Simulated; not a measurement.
SiC: single-point calculation

System: SiC (P6₃mc, 12 atoms in the cell).
Method: DFT HSE06, scalar-relativistic, plane waves, PAW, no spin polarisation (unnamed code).

The structure derives from a Materials Project entry.

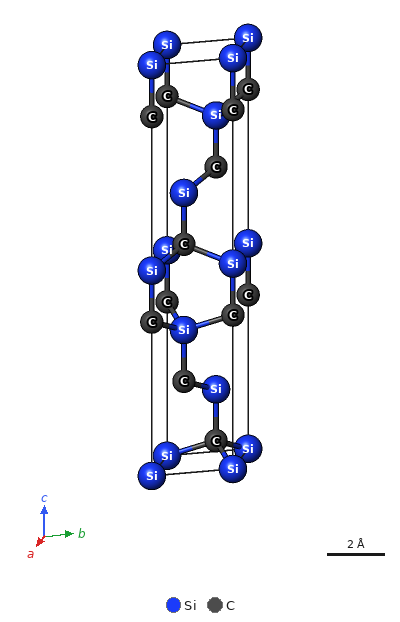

*The structure as given in the input (ball-and-stick view of the cell of the calculation, seen slightly off an axis).*

## Summary

- outcome: converged
- space group (tolerance 0.01 Å): P6₃mc (186)
- electrons treated: 48
- free energy: −5326.7341 eV
- Fermi energy: 10.421 eV
- gap on the k-point mesh: 2.91 eV
- pressure: −0.75 GPa
- largest force (length of the vector): 0.019 eV/Å
- hardware: 8 threads of AMD EPYC (Zen 3), 189 GiB of memory available, shared host
- wall time: 55 s (CPU time 5.2 min)
- peak memory: 2 GiB

## Notes

Warnings of the run: the exchange loop's threshold is looser than advised for the stress; the SCF threshold is looser than advised for the printed stress.

## Input
```yaml
crystal:
  lattice:
    - [3.07662101, 0.0, 0.0]
    - [-1.53831051, 2.66443195, 0.0]
    - [0.0, 0.0, 15.09808432]
  atoms:
    - { symbol: Si, position: [0.33333333, 0.66666667, 0.83298615] }
    - { symbol: Si, position: [0.66666667, 0.33333333, 0.33298615] }
    - { symbol: Si, position: [0.66666667, 0.33333333, 0.6665006] }
    - { symbol: Si, position: [0.33333333, 0.66666667, 0.1665006] }
    - { symbol: Si, position: [0.0, 0.0, 0.49972942] }
    - { symbol: Si, position: [0.0, 0.0, 0.99972942] }
    - { symbol: C, position: [0.0, 0.0, 0.87436641] }
    - { symbol: C, position: [0.0, 0.0, 0.37436641] }
    - { symbol: C, position: [0.33333333, 0.66666667, 0.70799678] }
    - { symbol: C, position: [0.66666667, 0.33333333, 0.20799678] }
    - { symbol: C, position: [0.66666667, 0.33333333, 0.54152164] }
    - { symbol: C, position: [0.33333333, 0.66666667, 0.04152164] }
basis:
  ecutwfc: 420
kpoints:
  mp_grid: { grid: [6, 6, 2] }
hamiltonian:
  xc: hse06
scf:
  occupations: { method: gaussian, width: 0.1 }
output:
  forces: true
  stress: true
  eigenvalues: true
```

Run as:
```bash
dft run input.yaml --threads 8 --pin off --max-ram 20480MiB --backend cpu --events-out ev --progress --plain --runs-dir out
```

## What the program printed
```
Warning: output.stress: scf.convergence.dr2_threshold = 1e-7 eV (the SCF's general default) is looser than the 1.2e-9 eV advised for a printed stress (1e-10 eV for each atom of the cell: 12). What an SCF threshold leaves in a stress goes as its square root, and in the free energy as the threshold itself, and one threshold admits the most on a small cell: of the crystals measured, under no hybrid functional and no lock of the moments, on runs that ended without the residual-converged pass, on stresses that held no estimate of that error, the worst erred by over 100 MPa in a component at 1e-7 eV an atom and by under 5 at 1e-10. Set scf.convergence.dr2_threshold to 1.2e-9 eV or tighter. The threshold is an SCF's pass mark: one that does not reach it within its budget of iterations ends unconverged, or closes short of it on a stop that the run arms, and scf.convergence.dr2_threshold's page says what that costs each kind of run
Warning: output.stress: scf.exx.energy_threshold = 1e-6 eV is looser than the 1.2e-7 eV advised for a stress under a hybrid functional (1e-8 eV for each atom of the cell: 12). Every SCF of the exchange loop can meet its threshold on dr2 while the loop round them stops early: no threshold on dr2 bounds what that leaves in the stress. Set scf.exx.energy_threshold to 1.2e-7 eV or tighter. The threshold is the loop's pass mark: a loop that does not reach it within its budget of cycles ends unconverged, and scf.exx.energy_threshold's page has the law
Engine: dft, x86_64-unknown-linux-gnu
Pseudopotentials: kind: paw
Pseudopotential: Si, paw, valence charge 4, recommended cutoff 420 eV (normal), Si.paw
Pseudopotential: C, paw, valence charge 4, recommended cutoff 420 eV (normal), C.paw
Functional definition: HSE06
  parameter a = 0.25
  parameter omega = 0.11/bohr
  exchange = pbe_x - a*pbe_x_sr(omega) + a*exact_x_sr(omega)
  correlation = pbe_c
Crystal: 12 atoms, lattice volume = 123.766 Å³
Basis set: ecut = 420 eV, 2415 PW (Γ), exchange–correlation on 48×48×216 points (8 copies of the dense FFT grid, shifted against one another)
Bands: 36, of which v1, the nominal top of the filled ones, is band 24 counted from 1 (23 counted from 0)
Symmetry: 12 space group operations
Space group: P63mc (ITA 186), of the structure as read, at distance tolerance 5.0e-5 Å
k-points: 14 of 72
Non-local potential: Si, projectors of the file, l = 0: 2, l = 1: 2, l = 2: 2
Non-local potential: C, projectors of the file, l = 0: 2, l = 1: 2, l = 2: 1
PAW form: soft (Blöchl's): semilocal exchange-correlation on the pseudo side does not see the compensation charge
PAW frozen core: Si, regenerated for the run's functional, and the local potential with it (the file was generated under x = pbe(κ = 0.804, μ = 0.2195149727645171), c = pbe(β = 0.06672455060314922))
PAW frozen core: C, regenerated for the run's functional, and the local potential with it (the file was generated under x = pbe(κ = 0.804, μ = 0.2195149727645171), c = pbe(β = 0.06672455060314922))
PAW one-centre angular grid: Si, 110 points (default); XC on 64 Gauss nodes
PAW one-centre angular grid: C, 110 points (default); XC on 64 Gauss nodes
Initial density: superposition of atomic densities (neutral atoms: chi_scale 0, normalization atom), corrected by the library's trained network
Initial wavefunctions: pseudopotential atomic-orbital guess
Functional: x = pbe(κ = 0.804, μ = 0.2195149727645171), c = pbe(β = 0.06672455060314922), warm-up for x = pbe(κ = 0.804, μ = 0.2195149727645171) + 0.25 (exact − pbe) at short range (hse, ω = 0.20786987370883472 Å⁻¹), c = pbe(β = 0.06672455060314922); HSE06 as pw.x's `hse` composes it (authors' and Libxc's form: `xc: wpbeh`)
SCF iter   1: F=—  HF=-5322.885746 eV  |F-HF|=—  |Δ(HF+E_count)|=         —  Δρ=2.19e-3  dr2=5.48e-3  ethr=1.77e-3  ⟨swp⟩=11.5  Hψ=2816  notcnv=0
preconditioner: auto → none  [insulator: Δε(μ)=1.999 eV  Ē_g=11.976 eV  σ=0.100 eV  W_gap=1.00  n_scr=10 (ndim 8)  ℏωp=23.1 eV  f_vac=0.000  D(μ)=0.00/eV (n_scr^D=0)]
iter 2 solved again at ethr=8.10e-7 eV; its pass at ethr=1.14e-5 eV (dr2=3.89e-4 eV) is discarded
SCF iter   2: F=-5322.885973 eV  HF=-5322.885707 eV  |F-HF|=2.66e-4  |Δ(HF+E_count)|=   3.84e-5  Δρ=7.66e-4  dr2=3.84e-4  ethr=8.10e-7  ⟨swp⟩=2.4  Hψ=2035  notcnv=0
SCF 1 stopped early in 2 iterations: F = -5322.885973 eV  dr2 = 3.84e-4
  greatest PAW one-centre occupation: 0.645 electrons in one spin orbital (limit 2), on the C atom at site 6 (counted from 0), in its partial waves of l = 0
Initial density: handed on by an earlier stage of this run
Initial wavefunctions: those handed on with the density
Functional: x = pbe(κ = 0.804, μ = 0.2195149727645171) + 0.25 (exact − pbe) at short range (hse, ω = 0.20786987370883472 Å⁻¹), c = pbe(β = 0.06672455060314922); HSE06 as pw.x's `hse` composes it (authors' and Libxc's form: `xc: wpbeh`)
Exchange kernel: α = 0.2500, screened, ω = 0.2079 Å⁻¹, Wigner–Seitz truncation, v(0) = 1043.5490 eV·Å³, q-mesh 6×6×2, nearest image of the exchange supercell L = 18.46 Å, pair-density grid 15×15×72, without the augmentation charges, whose exchange is taken in its separable form by FFT convolution over the k-point mesh (sized by the pseudopotential files, 18×18×108 at the most), smooth part of the exact exchange by density-matrix convolution
Frozen-core exchange: fock
SCF iter   1: F=—  HF=-5326.730565 eV  |F-HF|=—  |Δ(HF+E_count)|=         —  Δρ=5.54e-3  dr2=2.27e-2  ethr=7.99e-6  ⟨swp⟩=8.3  Hψ=2536  notcnv=0
preconditioner: auto → none  [insulator: Δε(μ)=2.879 eV  Ē_g=13.755 eV  σ=0.100 eV  W_gap=1.00  n_scr=10 (ndim 8)  ℏωp=23.1 eV  f_vac=0.000  D(μ)=0.00/eV (n_scr^D=0)]
SCF iter   2: F=—  HF=-5326.721523 eV  |F-HF|=—  |Δ(HF+E_count)|=   9.04e-3  Δρ=2.51e-3  dr2=5.15e-3  ethr=7.99e-6  ⟨swp⟩=3.0  Hψ=1088  notcnv=0
SCF iter   3: F=—  HF=-5326.734243 eV  |F-HF|=—  |Δ(HF+E_count)|=   1.27e-2  Δρ=6.42e-4  dr2=5.03e-4  ethr=7.96e-6  ⟨swp⟩=3.1  Hψ=1091  notcnv=0
SCF iter   4: F=—  HF=-5326.734110 eV  |F-HF|=—  |Δ(HF+E_count)|=   1.33e-4  Δρ=1.93e-4  dr2=7.45e-5  ethr=9.40e-7  ⟨swp⟩=3.0  Hψ=1148  notcnv=0
SCF iter   5: F=—  HF=-5326.734275 eV  |F-HF|=—  |Δ(HF+E_count)|=   1.65e-4  Δρ=1.19e-4  dr2=2.13e-5  ethr=1.19e-7  ⟨swp⟩=4.0  Hψ=1380  notcnv=0
SCF iter   6: F=-5326.734267 eV  HF=-5326.734270 eV  |F-HF|=2.97e-6  |Δ(HF+E_count)|=   5.35e-6  Δρ=3.08e-5  dr2=4.65e-6  ethr=4.23e-8  ⟨swp⟩=3.1  Hψ=1026  notcnv=0
SCF 2 stopped early in 6 iterations: F = -5326.734267 eV  dr2 = 4.65e-6
  Residual-converged pass: ⟨swp⟩=4.0  Hψ=1391  notcnv=0  max |occ|·‖R‖ = 6.5e-6 eV (tolerance 6.7e-6 eV)  dr2=4.81e-6  dr2_onsite=1.96e-8  max |Δocc| = 1.5e-99
  greatest PAW one-centre occupation: 0.647 electrons in one spin orbital (limit 2), on the C atom at site 7 (counted from 0), in its partial waves of l = 0
hybrid outer 1: dexx = +1.616e-2 eV, tail = 2.21e-5 eV
Exchange kernel: α = 0.2500, screened, ω = 0.2079 Å⁻¹, Wigner–Seitz truncation, v(0) = 1043.5490 eV·Å³, q-mesh 6×6×2, nearest image of the exchange supercell L = 18.46 Å, pair-density grid 15×15×72, without the augmentation charges, whose exchange is taken in its separable form by FFT convolution over the k-point mesh (sized by the pseudopotential files, 18×18×108 at the most), smooth part of the exact exchange by density-matrix convolution
Frozen-core exchange: fock
SCF iter   1: F=—  HF=-5326.734137 eV  |F-HF|=—  |Δ(HF+E_count)|=         —  Δρ=2.11e-5  dr2=1.14e-6  ethr=2.30e-7  ⟨swp⟩=6.3  Hψ=1441  notcnv=0
preconditioner: auto → none  [insulator: Δε(μ)=2.915 eV  Ē_g=13.766 eV  σ=0.100 eV  W_gap=1.00  n_scr=10 (ndim 8)  ℏωp=23.1 eV  f_vac=0.000  D(μ)=0.00/eV (n_scr^D=0)]
SCF iter   2: F=—  HF=-5326.734136 eV  |F-HF|=—  |Δ(HF+E_count)|=   1.50e-7  Δρ=7.16e-6  dr2=4.78e-8  ethr=1.87e-9  ⟨swp⟩=3.0  Hψ=1089  notcnv=0
SCF iter   3: F=—  HF=-5326.734137 eV  |F-HF|=—  |Δ(HF+E_count)|=   2.43e-7  Δρ=3.28e-6  dr2=4.59e-8  ethr=3.51e-11  ⟨swp⟩=5.8  Hψ=1713  notcnv=0  defer=2
SCF iter   4: F=—  HF=-5326.734137 eV  |F-HF|=—  |Δ(HF+E_count)|=   8.36e-9  Δρ=1.62e-6  dr2=1.23e-8  ethr=3.51e-11  ⟨swp⟩=4.0  Hψ=1107  notcnv=0
SCF iter   5: F=-5326.734137 eV  HF=-5326.734137 eV  |F-HF|=9.81e-10  |Δ(HF+E_count)|=   2.72e-9  Δρ=5.70e-7  dr2=1.15e-9  ethr=2.34e-11  ⟨swp⟩=3.0  Hψ=908  notcnv=0
SCF 3 converged in 5 iterations: F = -5326.734137 eV  dr2 = 1.15e-9
  Residual-converged pass: ⟨swp⟩=3.0  Hψ=1007  notcnv=0  max |occ|·‖R‖ = 1.1e-6 eV (tolerance 1.1e-6 eV)  dr2=1.09e-9  dr2_onsite=8.00e-12  max |Δocc| = 1.5e-102
```

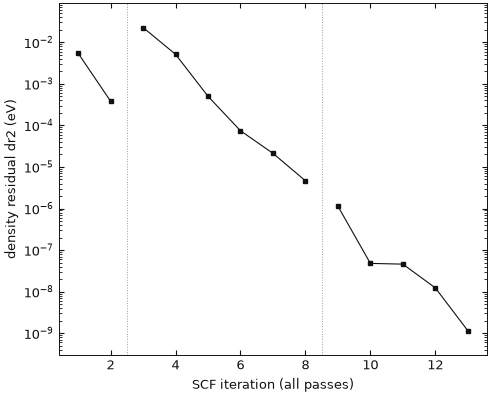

*Convergence of the self-consistent field: density residual dr2 against the SCF iteration. The run starts with a semilocal functional; after that each stretch between dotted lines is one SCF of the hybrid functional between two exact rebuilds of the exchange operator by the outer loop. Early passes are stopped at a loose threshold.*

The passes take 2, 6 and 5 iterations.

```
hybrid outer 2: dexx = +2.879e-7 eV, tail = 5.35e-9 eV, Δε = 1.20e-3 eV (about 2.13e-5 eV left of the loop's levels), ΔF = 3.00e-3 eV/Å (tail 2.67e-4)
hybrid SCF converged: 2 outer / 11 inner (+2 warm-up), last move |dexx| = 2.88e-7 eV, tail = 5.35e-9 eV
Stability not checked: this state was not tested for a lower state beside it, because the functional holds exact exchange (a hybrid, or Hartree-Fock), whose exchange loop this test does not read (fock_operator; see scf.lower_state_search)
Free energy (F): -5326.734137 eV
Frozen-core exchange: fock
Harris-Foulkes:  -5326.734137 eV  (|F-HF|=9.81e-10)
Internal energy: -5326.734137 eV  (E = F + TS)
E sigma→0 (E₀):  -5326.734137 eV
Fermi energy:    10.420900 eV
--- Per-component energies (eV) ---
  E_band       = 116.301367
  E_kinetic    = 815.368934
  E_local      = -620.407904  (includes V_loc(G=0)·N_el)
  E_nonlocal   = 303.552360
  E_hartree    = 193.566028
  E_xc         = -514.625990
  E_vxc        = -530.493155  (∫ρ·V_xc dr)
  E_exx        = -91.301555  (= α·E_x^exact, valence–valence)
  E_paw        = -3702.780013  (= ΣΔE_a)
  E_vpaw       = -56.247711  (= ΣTr[D̂ρ^β])
  E_aug_tail   = 0.000082  (compensation charges beyond the density's cutoff)
  E_ewald      = -1709.648072
  E_core_change = -0.458007  (= ΣΔE_core)
  E_smearing   = -0.000000  (= −TS)
  E_closure    = 0.000001  (closes the sum)
  Σ components = -5326.734137   (vs F -5326.734137, Δ=0.00e0)
--- Forces (eV/Å), atoms counted from 1 ---
  atom   1  Si     0.00000000    -0.00000000     0.01870121
  atom   2  Si    -0.00000000     0.00000000     0.01870121
  atom   3  Si     0.00000000    -0.00000000     0.00308006
  atom   4  Si    -0.00000000     0.00000000     0.00308006
  atom   5  Si     0.00000000    -0.00000000    -0.00224204
  atom   6  Si    -0.00000000     0.00000000    -0.00224204
  atom   7  C      0.00000000     0.00000000    -0.00708502
  atom   8  C      0.00000000     0.00000000    -0.00708502
  atom   9  C     -0.00000000     0.00000000    -0.00480738
  atom  10  C      0.00000000    -0.00000000    -0.00480738
  atom  11  C     -0.00000000     0.00000000    -0.00764221
  atom  12  C      0.00000000    -0.00000000    -0.00764221
  max |Σ_I F_I| component: 9.24e-6 eV/Å
--- Stress (GPa, compression-positive) ---
       -0.650953      -0.000000       0.000000
       -0.000000      -0.650953       0.000000
       -0.000000       0.000000      -0.934263
  P = ⅓ Tr σ = -0.7454 GPa (-7.454 kbar)
--- Band table (eV; the first three rows and the last of 14) ---
  k-point 0: bands = ["-8.0952", "-7.5262", "-7.4904", "-5.8642", "-5.8345", "-4.2376", "-0.4540", "2.1054", "2.1485", "6.3201", "6.3543", "7.7029", "7.7029", "7.9096", "7.9096", "8.0300", "8.0300", "8.5431", "8.5431", "8.6375", "8.6375", "8.9311", "8.9644", "8.9644", "15.3567", "15.5363", "15.9647", "16.5082", "16.5824", "16.9232", "17.1486", "17.1486", "17.4027", "17.4027", "17.6437", "17.7132"]
  k-point 1: bands = ["-7.9475", "-7.9475", "-6.7942", "-6.7942", "-4.8152", "-4.8152", "0.3701", "0.3701", "4.2098", "4.2098", "7.7684", "7.7684", "7.7684", "7.7684", "8.1438", "8.1438", "8.2651", "8.2651", "8.2651", "8.2651", "8.8602", "8.8602", "8.8602", "8.8602", "15.4269", "15.4269", "16.2102", "16.2102", "16.9470", "16.9470", "17.2492", "17.2492", "17.2492", "17.2492", "17.6685", "17.6685"]
  k-point 2: bands = ["-7.5729", "-7.0122", "-6.9745", "-5.3781", "-5.3476", "-3.8070", "0.0269", "2.4051", "2.4480", "5.3481", "5.5074", "5.6095", "6.1801", "6.2347", "6.8921", "7.0374", "7.2028", "7.2370", "7.2934", "7.5247", "8.1317", "8.1749", "8.6034", "8.7061", "14.8039", "15.2156", "15.3167", "16.0468", "16.5719", "17.0487", "17.4533", "17.5831", "17.7893", "17.9316", "17.9440", "18.3046"]
  k-point 13: bands = ["-3.1801", "-3.1801", "-3.0436", "-3.0436", "-3.0029", "-3.0029", "0.8019", "0.8019", "0.9848", "0.9848", "1.4121", "1.4121", "2.6439", "2.6439", "3.2302", "3.2302", "3.6890", "3.6890", "5.6419", "5.6419", "6.1034", "6.1034", "6.5147", "6.5147", "13.6220", "13.6220", "14.3674", "14.3674", "15.6067", "15.6067", "17.6304", "17.6304", "18.9623", "18.9623", "19.7396", "19.7396"]
```

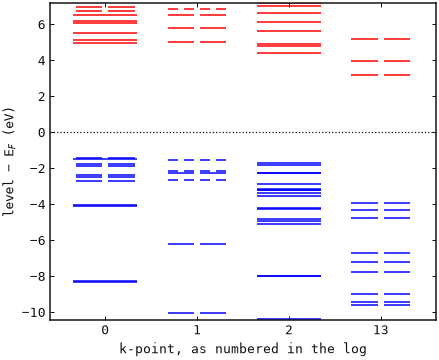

*Kohn–Sham levels near the Fermi level (dotted) at the few k-points that the log prints; levels within 0.02 eV of each other stand side by side.*

Among these points the highest filled and lowest empty levels are 4.66 eV apart; the gap on the full mesh, 2.91 eV, has an edge at a point that isn't printed.
